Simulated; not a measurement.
# Energy along a hop: V_Na in Na₂CrO₄

A Na vacancy in Na₂CrO₄ (Cmcm), in a supercell of 56 atoms with charge −1. A path for a Na atom between two relaxed sites was found by the nudged elastic band method with five images, the highest of which climbs to the saddle (PBEsol). Points are images; the line only guides the eye.

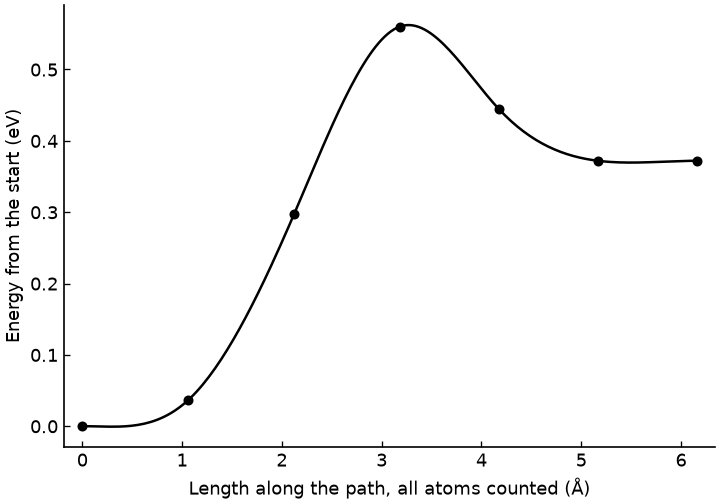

The barrier is 0.56 eV forwards and 0.19 eV back; the end lies 0.37 eV above the start. At the highest image the moving Na atom is 2.17 Å from its nearest neighbour, an O atom, against 2.31 Å at the start. With an assumed attempt frequency of 10¹³ per second, that means about 2.3 × 10⁷ hops per second at 500 K. No image-charge correction is applied; it largely cancels along a path at fixed charge. Whether Na₂CrO₄ takes this structure at room conditions isn't tested here.

Unless a measurement is named, the values are calculated.

Measured cost: 36 min on 4 threads of Arm Neoverse V1, shared host (nudged elastic band, PBEsol, Na15Cr8O32, 55 atoms, charge -1, k-mesh 1×1×1, cutoff 420 eV).
